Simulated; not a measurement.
# Formation energy of La_Ge in Ge₃N₄

La on a Ge site (La_Ge) in Ge₃N₄ (P6₃/m), in a supercell of 56 atoms. The total energies were computed with PBEsol. Formation energies are given with chemical potentials of the pure elements. For Ge that is the Ge-rich limit. Other conditions shift all charge states alike, by an amount that depends on the compounds of La too. The solid line is the lowest formation energy, dotted lines continue each charge state, and the slope is the charge.

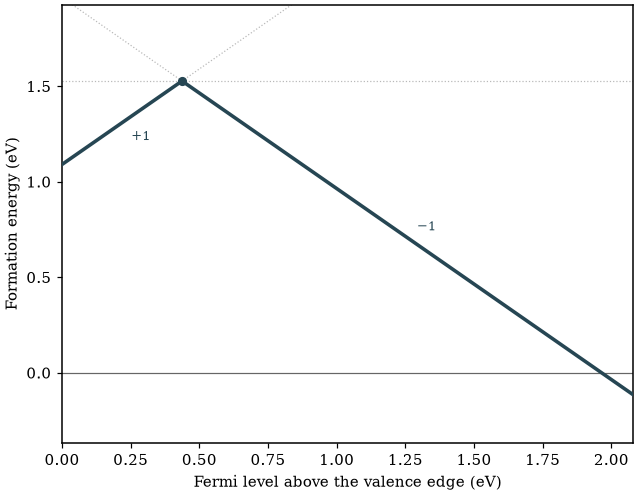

As the Fermi level rises through the gap, the lowest state goes +1 → −1. The transition level is ε(+1/−1) = 0.44 eV above the valence edge. 0 is never the lowest state: the defect goes from +1 straight to −1, which is called negative-U behaviour. The formation energy is negative above about 2.0 eV; the crystal would take up the defect until the Fermi level leaves that range.

Charge states from +1 to −1 were run. The corrections for finite cell size reach 0.40 eV. PBEsol gives a gap of 2.08 eV, probably less than the measured one, and it can misplace deep levels by several tenths of an eV. The chemical potential of La is that of the pure element; where a compound with the host's elements holds it more firmly, the true limit is lower, which raises all these energies alike and leaves the levels alone. Whether Ge₃N₄ takes this structure at room conditions isn't tested here.

Wall times in the study that this comes from, which may hold more runs than are used here, all on 4 threads of Arm Neoverse V1, shared host:

| run | level | formula | atoms | charge | k-mesh | cutoff | runs | wall time |
| --- | --- | --- | --- | --- | --- | --- | --- | --- |
| relaxation of atoms | PBEsol | LaGe23N32 | 56 | -1 | 1×1×1 | 420 eV | 1 | 2.2 min |
| relaxation of atoms | PBEsol, spin-polarised | LaGe23N32 | 56 | 0 | 1×1×1 | 420 eV | 1 | 12 min |
| relaxation of atoms | PBEsol | LaGe23N32 | 56 | +1 | 1×1×1 | 420 eV | 1 | 4 min |
| relaxation of atoms | PBEsol, spin-polarised | LaGe23N32 | 56 | +1 | 1×1×1 | 420 eV | 1 | 5.8 min |
| relaxation of atoms | PBEsol | Ge3N4 | 28 | 0 | 1×1×2 | 420 eV | 1 | 10 s |
| SCF and bands | PBEsol | Ge3N4 | 14 | 0 | 4×4×9 | 420 eV | 2 | 89 s to 1.7 min each |
| SCF, from a saved state | PBEsol | LaGe23N32 | 56 | -1 | 2×2×2 | 420 eV | 1 | 84 s |
| SCF, from a saved state | PBEsol, spin-polarised | LaGe23N32 | 56 | 0 | 2×2×2 | 420 eV | 3 | 4.1 to 4.7 min each |
| SCF and fields at the nuclei, from a saved state | PBEsol, spin-polarised | LaGe23N32 | 56 | 0 | 2×2×2 | 420 eV | 1 | 2.7 min |
| SCF, from a saved state | PBEsol | LaGe23N32 | 56 | +1 | 2×2×2 | 420 eV | 1 | 84 s |
| SCF and fields at the nuclei, from a saved state | PBEsol, spin-polarised | LaGe23N32 | 56 | +1 | 2×2×2 | 420 eV | 1 | 2.9 min |
| SCF | PBEsol | Ge3N4 | 28 | 0 | 2×2×4 | 420 eV | 1 | 21 s |
| place-levels (post-processing) | PBEsol | LaGe23N32 | 56 | 0 | – | – | 1 | 0.55 s |

Each time is that of one step. Some steps read the files of earlier runs, which need not all be listed here.
